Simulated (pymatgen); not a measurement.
# Diffraction lines of PbS

PbS in the orthorhombic space group Cmcm; a = 4.160 Å, b = 11.983 Å and c = 4.279 Å (computed by DFT). What is shown is a simulation from the crystal structure: Cu Kα₁ radiation (1.5406 Å), from 5° to 45°, kinematic theory, the atoms at rest. Lines under 0.5 % of the strongest are left out.

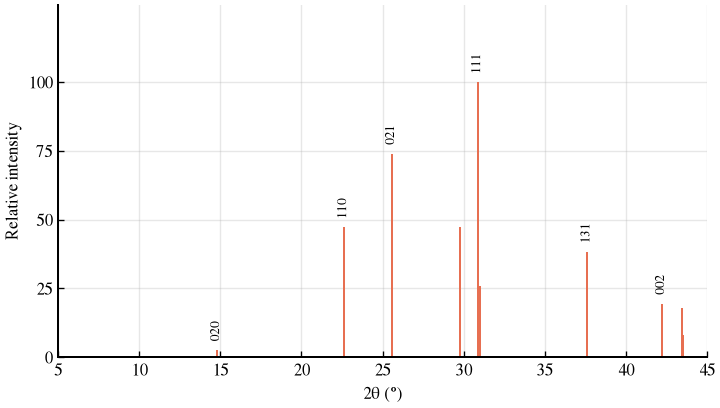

The strongest line is (111) at 2θ = 30.87°, which by Bragg's law belongs to a spacing of 2.894 Å. The next strongest, (021) at 25.56°, reaches 74 % of it. h + k is even for every line, because the cell is C-centred. The first line, (020) at 14.77°, comes from the widest-spaced planes that reflect noticeably, 5.991 Å apart.

Run time: 2.7 s on 1 thread of Arm Neoverse N1, shared host (pymatgen, X-ray powder pattern, PbS).
